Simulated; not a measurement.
## Run report: WSi2, geometry relaxation

- system: WSi2 (I4/mmm, 3 atoms in the cell)
- method: DFT PBEsol, scalar-relativistic, plane waves, PAW, no spin polarisation

The structure derives from an entry of the Crystallography Open Database. Figures and captions count atoms from 1; the log counts them from 0 in places.

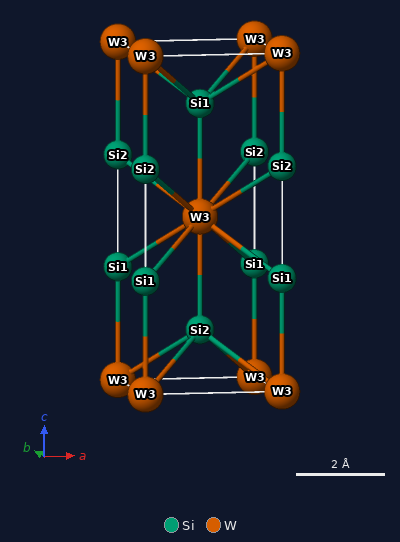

The input geometry (ball-and-stick view of the cell 2 times as large as that of the calculation, set on its symmetry axes, seen slightly off an axis; atoms are numbered from 1 in the order of the input). An atom can appear more than once, as a periodic image.

## Input
```yaml
crystal:
  lattice:
    - [-1.601284939, 1.601284939, 3.9079610362]
    - [1.601284939, -1.601284939, 3.9079610362]
    - [1.601284939, 1.601284939, -3.9079610362]
  atoms:
    - { symbol: Si, position: [0.3345424458, 0.3345424458, 0.0] }
    - { symbol: Si, position: [0.6654575542, 0.6654575542, 0.0] }
    - { symbol: W, position: [0.0, 0.0, 0.0] }
basis:
  ecutwfc: 420
kpoints:
  mp_grid: { grid: [20, 20, 20] }
hamiltonian:
  xc: pbesol
scf:
  occupations: { method: fermi_dirac, width: 0.15 }
output:
  forces: true
  stress: true
  eigenvalues: true
relax:
  adjacent_minimum: "off"
  f_tol: 0.001
  max_steps: 60
  cell: { stress_tol: 0.01 }
```

Run as:
```bash
dft run input.yaml --threads 4 --pin off --max-ram 10240MiB --backend cpu --events-out ev --progress --plain --runs-dir out
```

## What the program printed
```
Engine: dft, x86_64-unknown-linux-gnu
Pseudopotentials: kind: paw
Pseudopotential: Si, paw, valence charge 4, recommended cutoff 420 eV (normal), Si.paw
Pseudopotential: W, paw, valence charge 14, recommended cutoff 420 eV (normal), W.paw
Functional definition: PBEsol
  exchange = pbesol_x
  correlation = pbesol_c
Crystal: 3 atoms, lattice volume = 40.082 Å³
Basis set: ecut = 420 eV, 769 PW (Γ), exchange–correlation on 64×64×64 points (8 copies of the dense FFT grid, shifted against one another)
Bands: 15, of which v1, the nominal top of the filled ones, is band 11 counted from 1 (10 counted from 0)
Symmetry: 16 space group operations
Space group: I4/mmm (ITA 139), of the structure as read, at distance tolerance 3.4e-5 Å
k-points: 641 of 8000
Non-local potential: Si, projectors of the file, l = 0: 2, l = 1: 2, l = 2: 2
Non-local potential: W, projectors of the file, l = 0: 3, l = 1: 2, l = 2: 2, l = 3: 1
PAW form: soft (Blöchl's): semilocal exchange-correlation on the pseudo side does not see the compensation charge
PAW frozen core: Si, regenerated for the run's functional, and the local potential with it (the file was generated under x = pbe(κ = 0.804, μ = 0.2195149727645171), c = pbe(β = 0.06672455060314922))
PAW frozen core: W, regenerated for the run's functional, and the local potential with it (the file was generated under x = pbe(κ = 0.804, μ = 0.2195149727645171), c = pbe(β = 0.06672455060314922))
PAW one-centre angular grid: Si, 110 points (default); XC on 64 Gauss nodes
PAW one-centre angular grid: W, 590 points (default); XC on 64 Gauss nodes
Initial density: superposition of atomic densities (neutral atoms: chi_scale 0, normalization atom), corrected by the library's trained network
Initial wavefunctions: pseudopotential atomic-orbital guess
Functional: x = pbesol(κ = 0.804, μ = 0.12345679012345678), c = pbesol(β = 0.046)
SCF iter   1: F=—  HF=-11500.908845 eV  |F-HF|=—  |Δ(HF+E_count)|=         —  Δρ=4.20e-3  dr2=5.44e-3  ethr=1.77e-3  ⟨swp⟩=5.0  Hψ=54939  notcnv=0
preconditioner: auto → Kerker (q_TF=auto, 2.469 Å⁻¹)  [metal: Δε(μ)=0.021 eV  Ē_g=8.168 eV  σ=0.150 eV  W_gap=0.03  n_scr=10 (ndim 8)  ℏωp=21.9 eV  f_vac=0.000  D(μ)=0.35/eV (n_scr^D=0)]
SCF iter   2: F=—  HF=-11500.908123 eV  |F-HF|=—  |Δ(HF+E_count)|=   7.22e-4  Δρ=2.19e-3  dr2=9.50e-4  ethr=2.47e-5  ⟨swp⟩=1.0  Hψ=14744  notcnv=0
SCF iter   3: F=—  HF=-11500.908081 eV  |F-HF|=—  |Δ(HF+E_count)|=   4.27e-5  Δρ=5.63e-4  dr2=7.59e-5  ethr=4.32e-6  ⟨swp⟩=1.9  Hψ=13176  notcnv=0
SCF iter   4: F=—  HF=-11500.908067 eV  |F-HF|=—  |Δ(HF+E_count)|=   1.36e-5  Δρ=6.12e-5  dr2=1.31e-6  ethr=3.45e-7  ⟨swp⟩=2.7  Hψ=14244  notcnv=0
iter 5 did not close the SCF: its close was put off for the readings that it lacked (scf_convergence_deferred on its scf_iter line)
SCF iter   5: F=-11500.908067 eV  HF=-11500.908067 eV  |F-HF|=8.20e-9  |Δ(HF+E_count)|=   2.84e-7  Δρ=8.77e-6  dr2=2.64e-8  ethr=5.97e-9  ⟨swp⟩=2.3  Hψ=13646  notcnv=0
SCF iter   6: F=-11500.908067 eV  HF=-11500.908067 eV  |F-HF|=7.11e-10  |Δ(HF+E_count)|=   2.80e-9  Δρ=1.42e-6  dr2=1.09e-9  ethr=1.20e-10  ⟨swp⟩=2.2  Hψ=32631  notcnv=0
SCF 1 converged in 6 iterations: F = -11500.908067 eV  dr2 = 1.09e-9
  greatest PAW one-centre occupation: 1.000 electrons in one spin orbital (limit 2), on the W atom at site 2 (counted from 0), in its partial waves of l = 0
relax step   1: F+E_penalty+E_count = -11500.90806667 eV  Δ(F+E_penalty+E_count) = +0.000e0 eV  max|allowed force component| = 2.295e-2 eV/Å  Δτ_max = 0.0000 Å  P = +0.138 GPa  Ω = 40.082 Å³  (6 SCF iters, dr2 threshold 1.00e-7 eV, accepted)
Crystal: 3 atoms, lattice volume = 40.105 Å³
Initial density: handed on by an earlier stage of this run
Initial wavefunctions: those handed on with the density
iter 1 solved again at ethr=2.33e-8 eV; its pass at ethr=3.10e-3 eV (dr2=5.14e-6 eV) is discarded
SCF iter   1: F=—  HF=-11500.908114 eV  |F-HF|=—  |Δ(HF+E_count)|=         —  Δρ=1.40e-4  dr2=6.79e-6  ethr=2.33e-8  ⟨swp⟩=2.4  Hψ=57915  notcnv=0
preconditioner: auto → Kerker (q_TF=auto, 2.468 Å⁻¹)  [metal: Δε(μ)=0.013 eV  Ē_g=8.169 eV  σ=0.150 eV  W_gap=0.02  n_scr=10 (ndim 8)  ℏωp=21.9 eV  f_vac=0.000  D(μ)=0.36/eV (n_scr^D=0)]
SCF iter   2: F=—  HF=-11500.908111 eV  |F-HF|=—  |Δ(HF+E_count)|=   3.25e-6  Δρ=7.58e-5  dr2=1.94e-6  ethr=2.33e-8  ⟨swp⟩=1.4  Hψ=10767  notcnv=0
SCF iter   3: F=-11500.908110 eV  HF=-11500.908110 eV  |F-HF|=4.43e-8  |Δ(HF+E_count)|=   7.94e-7  Δρ=1.29e-5  dr2=7.64e-8  ethr=1.36e-9  ⟨swp⟩=3.0  Hψ=36777  notcnv=0
SCF 2 converged in 3 iterations: F = -11500.908110 eV  dr2 = 7.64e-8
relax step   2: F+E_penalty+E_count = -11500.90810999 eV  Δ(F+E_penalty+E_count) = -4.332e-5 eV  max|allowed force component| = 3.138e-3 eV/Å  Δτ_max = 0.0009 Å  P = -0.034 GPa  Ω = 40.105 Å³  energy of the carried Pulay correction = -6.736e-6 eV  (3 SCF iters, dr2 threshold 3.00e-7 eV, accepted)
Crystal: 3 atoms, lattice volume = 40.101 Å³
iter 1 solved again at ethr=1.69e-9 eV; its pass at ethr=3.10e-3 eV (dr2=3.73e-7 eV) is discarded
SCF iter   1: F=—  HF=-11500.908117 eV  |F-HF|=—  |Δ(HF+E_count)|=         —  Δρ=2.97e-5  dr2=6.15e-7  ethr=1.69e-9  ⟨swp⟩=2.4  Hψ=57807  notcnv=0
preconditioner: auto → Kerker (q_TF=auto, 2.469 Å⁻¹)  [metal: Δε(μ)=0.013 eV  Ē_g=8.170 eV  σ=0.150 eV  W_gap=0.02  n_scr=10 (ndim 8)  ℏωp=21.9 eV  f_vac=0.000  D(μ)=0.36/eV (n_scr^D=0)]
SCF iter   2: F=—  HF=-11500.908115 eV  |F-HF|=—  |Δ(HF+E_count)|=   1.60e-6  Δρ=1.64e-5  dr2=1.99e-7  ethr=1.69e-9  ⟨swp⟩=2.1  Hψ=13051  notcnv=0
SCF iter   3: F=-11500.908115 eV  HF=-11500.908115 eV  |F-HF|=5.31e-9  |Δ(HF+E_count)|=   7.30e-8  Δρ=2.48e-6  dr2=6.44e-9  ethr=1.52e-10  ⟨swp⟩=3.0  Hψ=37186  notcnv=0
SCF 3 converged in 3 iterations: F = -11500.908115 eV  dr2 = 6.44e-9
relax step   3: F+E_penalty+E_count = -11500.90811506 eV  Δ(F+E_penalty+E_count) = -5.070e-6 eV  max|allowed force component| = 1.572e-3 eV/Å  Δτ_max = 0.0001 Å  P = -0.009 GPa  Ω = 40.101 Å³  energy of the carried Pulay correction = -5.606e-6 eV  (3 SCF iters, dr2 threshold 3.35e-8 eV, accepted)
Crystal: 3 atoms, lattice volume = 40.099 Å³
iter 1 solved again at ethr=2.86e-10 eV; its pass at ethr=3.10e-3 eV (dr2=6.30e-8 eV) is discarded
SCF iter   1: F=—  HF=-11500.908117 eV  |F-HF|=—  |Δ(HF+E_count)|=         —  Δρ=9.36e-6  dr2=7.90e-8  ethr=2.86e-10  ⟨swp⟩=2.0  Hψ=57544  notcnv=0
SCF iter   2: F=—  HF=-11500.908116 eV  |F-HF|=—  |Δ(HF+E_count)|=   1.47e-6  Δρ=5.48e-6  dr2=2.64e-8  ethr=2.86e-10  ⟨swp⟩=1.5  Hψ=11150  notcnv=0
SCF iter   3: F=—  HF=-11500.908116 eV  |F-HF|=—  |Δ(HF+E_count)|=   9.44e-9  Δρ=1.05e-6  dr2=1.12e-9  ethr=1.20e-10  ⟨swp⟩=2.1  Hψ=13149  notcnv=0
SCF iter   4: F=-11500.908116 eV  HF=-11500.908116 eV  |F-HF|=3.64e-12  |Δ(HF+E_count)|=  3.49e-10  Δρ=2.55e-7  dr2=1.94e-11  ethr=3.05e-12  ⟨swp⟩=4.5  Hψ=31351  notcnv=0
SCF 4 converged in 4 iterations: F = -11500.908116 eV  dr2 = 1.94e-11
relax step   4: F+E_penalty+E_count = -11500.90811576 eV  Δ(F+E_penalty+E_count) = -7.048e-7 eV  max|allowed force component| = 1.979e-4 eV/Å  Δτ_max = 0.0001 Å  P = +0.000 GPa  Ω = 40.099 Å³  energy of the carried Pulay correction = -5.092e-6 eV  (4 SCF iters, dr2 threshold 6.70e-10 eV, accepted)
Initial wavefunctions: pseudopotential atomic-orbital guess (no wavefunctions were taken with the density)
iter 1 solved again at ethr=1.56e-8 eV; its pass at ethr=3.10e-3 eV (dr2=3.43e-6 eV) is discarded
SCF iter   1: F=—  HF=-11500.908121 eV  |F-HF|=—  |Δ(HF+E_count)|=         —  Δρ=1.03e-6  dr2=8.34e-11  ethr=1.56e-8  ⟨swp⟩=3.2  Hψ=83628  notcnv=0
eigensolver tolerance schedule: the retry pair's looser diagonalisation over-reported the residual by 41115.32 of it (diagonalisation noise at 0.26 of the residual, at the tolerance the schedule requests for it); recorded, not acted on — ethr = c·dr2/N_el stays at c = 1.0e-1
SCF iter   2: F=—  HF=-11500.908120 eV  |F-HF|=—  |Δ(HF+E_count)|=   1.44e-6  Δρ=5.97e-7  dr2=2.69e-11  ethr=1.00e-12  ⟨swp⟩=3.1  Hψ=21130  notcnv=0
SCF iter   3: F=—  HF=-11500.908120 eV  |F-HF|=—  |Δ(HF+E_count)|=  5.46e-12  Δρ=2.44e-7  dr2=5.73e-12  ethr=1.00e-12  ⟨swp⟩=1.0  Hψ=9615  notcnv=0
SCF iter   4: F=-11500.908120 eV  HF=-11500.908120 eV  |F-HF|=0.00e0  |Δ(HF+E_count)|=  1.82e-12  Δρ=2.18e-8  dr2=1.46e-13  ethr=1.00e-12  ⟨swp⟩=4.1  Hψ=40274  notcnv=0
SCF 5 converged in 4 iterations: F = -11500.908120 eV  dr2 = 1.46e-13
relax step   5: F+E_penalty+E_count = -11500.90811984 eV  Δ(F+E_penalty+E_count) = -4.076e-6 eV  max|allowed force component| = 1.988e-4 eV/Å  Δτ_max = 0.0000 Å  P = +0.000 GPa  Ω = 40.099 Å³  stress off target by 5.02e-4 GPa  SCF on the basis re-selected at this cell (its energy is not comparable with the rows above)  (4 SCF iters)
```

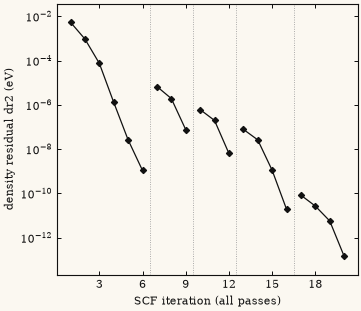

Convergence of the self-consistent field: density residual dr2 against the SCF iteration. The dotted lines part the SCF passes of the relaxation: geometry steps, rejected trials and re-solves on a re-selected basis. The 5 passes take 3 to 6 iterations each, 20 in all.

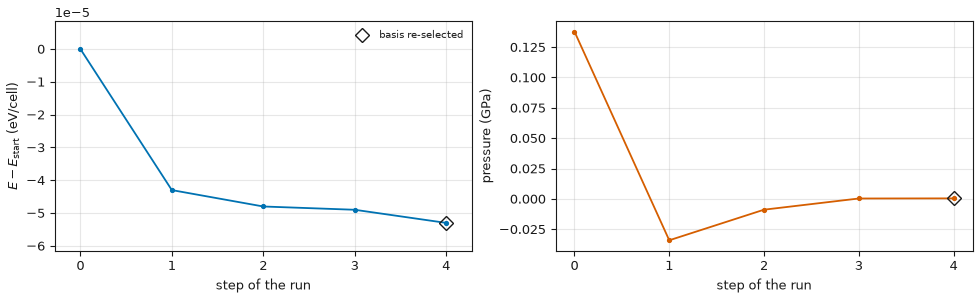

Progress of the relaxation, step by step (the first geometry is step 0 here and step 1 in the log). The atoms keep their places relative to the cell (all moves are under 0.005 Å). The space group stays I4/mmm (No. 139). Over 3 geometry steps the energy falls by next to nothing (0.0 meV per cell of the calculation). The largest force component goes from 0.023 to 0.0002 eV/Å. Pressure: 0.14 GPa at the start and 0.00 GPa at the end. A last SCF at the same geometry on a re-selected plane-wave basis shifts the energy by next to nothing (0.0 meV per cell of the calculation). (Atoms are counted from 1 in the order of the input.)

```
basis re-selected at this cell: Δ(F+E_penalty+E_count) = -4.076e-6 eV, ΔP = +0.000 GPa vs the last step (what re-selecting the basis moved, of the pressure what is left beyond the Pulay correction that the steps carried, after the strain that the cell walked since its last selection, with what the two solves' SCF thresholds leave and, on support functions, any second-order correction that the steps lacked; it is no measure of the basis error at this ecutwfc). This SCF's stress stands 5.02e-4 GPa from its target on what of the cell is left free (relax.cell.stress_tol is 1.00e-2 GPa) and its largest allowed force component is 1.99e-4 eV/Å (relax.f_tol is 1.00e-3 eV/Å): within both
SCF converged after 4 iterations
Free energy (F): -11500.908120 eV
Harris-Foulkes:  -11500.908120 eV  (|F-HF|=0.00e0)
Internal energy: -11500.878659 eV  (E = F + TS)
E sigma→0 (E₀):  -11500.893389 eV
Entropy (-TS):   -0.029461 eV (-9.820 meV/atom)
Fermi energy:    16.805005 eV
--- Per-component energies (eV) ---
  E_band       = -79.145582
  E_kinetic    = 542.377378
  E_local      = -944.447626  (includes V_loc(G=0)·N_el)
  E_nonlocal   = 53.608636
  E_hartree    = 370.709320
  E_xc         = -379.858435
  E_vxc        = -339.262579  (∫ρ·V_xc dr)
  E_paw        = -9434.327306  (= ΣΔE_a)
  E_vpaw       = -132.839970  (= ΣTr[D̂ρ^β])
  E_aug_tail   = -0.000065  (compensation charges beyond the density's cutoff)
  E_ewald      = -1709.225475
  E_core_change = 0.284913  (= ΣΔE_core)
  E_smearing   = -0.029461  (= −TS)
  E_closure    = 0.000000  (closes the sum)
  Σ components = -11500.908120   (vs F -11500.908120, Δ=0.00e0)
--- Forces (eV/Å), atoms counted from 1 ---
  atom   1  Si    -0.00000000    -0.00000000    -0.00019878
  atom   2  Si    -0.00000000    -0.00000000     0.00019878
  atom   3  W      0.00000000     0.00000000    -0.00000000
  max |Σ_I F_I| component: 8.33e-17 eV/Å
--- Stress (GPa, compression-positive) ---
        0.000502      -0.000000       0.000000
       -0.000000       0.000502       0.000000
        0.000000      -0.000000       0.000269
  P = ⅓ Tr σ = 0.0004 GPa (0.004 kbar)
--- Band table (eV; the first three rows and the last of 641) ---
  k-point 0: bands = ["-56.9393", "-21.2510", "-21.2127", "-21.2127", "2.6606", "9.8862", "13.0594", "13.4015", "13.9374", "13.9374", "17.4289", "19.6197", "19.6735", "19.9440", "19.9440"]
  k-point 1: bands = ["-56.9389", "-21.2499", "-21.2182", "-21.2175", "2.7428", "9.9618", "12.7487", "13.4214", "13.7180", "14.2626", "17.0035", "19.4892", "19.9347", "20.0049", "20.0254"]
  k-point 2: bands = ["-56.9378", "-21.2468", "-21.2340", "-21.2315", "2.9863", "10.1791", "12.2681", "13.1773", "13.4834", "14.7437", "16.0385", "19.2796", "20.1691", "20.2054", "20.5075"]
  k-point 640: bands = ["-56.9392", "-21.2690", "-21.2140", "-21.2140", "4.9393", "5.7335", "12.8803", "14.1753", "15.9873", "15.9873", "16.2797", "16.2797", "17.6070", "21.3028", "21.7672"]
--- Relaxed structure (4 steps of the walk, 4 accepted, 1 SCFs on fresh bases) ---
  F+E_penalty+E_count = -11500.90811984 eV   max|allowed force component| = 1.988e-4 eV/Å   (the final SCF, on the basis selected at the relaxed cell)
  cell:  # Å, volume = 40.0991 Å³
    - [-1.6010979239310945, 1.6010979239310945, 3.910561852650826]
    - [1.6010979239310945, -1.6010979239310945, 3.910561852650826]
    - [1.6010979239310945, 1.6010979239310945, -3.910561852650826]
  atoms:
    - { symbol: Si, position: [0.3344077481327378, 0.3344077481327378, -1.1954255908453879e-35] }
    - { symbol: Si, position: [0.6655922518672621, 0.6655922518672621, 1.8812913783418257e-35] }
    - { symbol: W, position: [8.091831794441197e-21, 8.091831794441203e-21, -9.004891646012496e-36] }
```

## Trajectory as extended XYZ (Å, eV, eV/Å), 5 frames, from step=1 to step=5
```
3
Lattice="-1.6013 1.6013 3.9080 1.6013 -1.6013 3.9080 1.6013 1.6013 -3.9080" Properties=species:S:1:pos:R:3:forces:R:3 step=1 energy=-11500.90807 pressure_GPa=0.14
Si    0.0000    0.0000    2.6148    0.0000   0.0000  -0.0229
Si    0.0000    0.0000    5.2012    0.0000   0.0000   0.0229
W     0.0000    0.0000    0.0000    0.0000   0.0000   0.0000
3
Lattice="-1.6010 1.6010 3.9115 1.6010 -1.6010 3.9115 1.6010 1.6010 -3.9115" Properties=species:S:1:pos:R:3:forces:R:3 step=2 energy=-11500.90811 pressure_GPa=-0.03
Si    0.0000    0.0000    2.6162    0.0000   0.0000  -0.0031
Si    0.0000    0.0000    5.2068    0.0000   0.0000   0.0031
W     0.0000    0.0000    0.0000    0.0000   0.0000   0.0000
3
Lattice="-1.6011 1.6011 3.9107 1.6011 -1.6011 3.9107 1.6011 1.6011 -3.9107" Properties=species:S:1:pos:R:3:forces:R:3 step=3 energy=-11500.90812 pressure_GPa=-0.01
Si    0.0000    0.0000    2.6156    0.0000   0.0000  -0.0016
Si    0.0000    0.0000    5.2058    0.0000   0.0000   0.0016
W     0.0000    0.0000    0.0000    0.0000   0.0000   0.0000
3
Lattice="-1.6011 1.6011 3.9106 1.6011 -1.6011 3.9106 1.6011 1.6011 -3.9106" Properties=species:S:1:pos:R:3:forces:R:3 step=4 energy=-11500.90812 pressure_GPa=0.00
Si    0.0000    0.0000    2.6154    0.0000   0.0000  -0.0002
Si    0.0000    0.0000    5.2057    0.0000   0.0000   0.0002
W     0.0000    0.0000    0.0000    0.0000   0.0000   0.0000
3
Lattice="-1.6011 1.6011 3.9106 1.6011 -1.6011 3.9106 1.6011 1.6011 -3.9106" Properties=species:S:1:pos:R:3:forces:R:3 step=5 energy=-11500.90812 pressure_GPa=0.00
Si    0.0000    0.0000    2.6154    0.0000   0.0000  -0.0002
Si    0.0000    0.0000    5.2057    0.0000   0.0000   0.0002
W     0.0000    0.0000    0.0000    0.0000   0.0000   0.0000
```

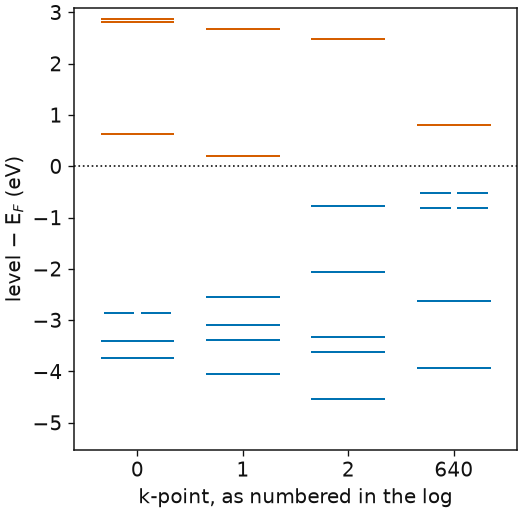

Kohn–Sham levels near the Fermi level (dotted) at the few k-points that the log prints; levels within 0.02 eV of each other stand side by side. The system is metallic on the full mesh.

## Results in brief

| quantity | value |
| --- | --- |
| outcome | converged |
| space group (tolerance 0.01 Å) | I4/mmm (139) |
| electrons treated | 22 |
| free energy | −11500.9081 eV |
| Fermi energy | 16.805 eV |
| gap on the k-point mesh | none (metallic) |
| pressure | 0.00 GPa |
| final volume | 40.10 Å³ |
| largest force (length of the vector) at the end | under 0.001 eV/Å |
| final cell | a = 4.519 Å, b = 4.519 Å, c = 4.519 Å, α = 138.50°, β = 138.50°, γ = 60.14° |
| hardware | 4 threads of Intel Xeon @ 2.50GHz (Skylake/Cascade Lake), 189 GiB of memory available, shared host |
| wall time | 94 s (CPU time 4.1 min) |
| peak memory | 0.7 GiB |

Results for this metal are sensitive to the k-point mesh. Spin–orbit coupling is left out, which matters for W.
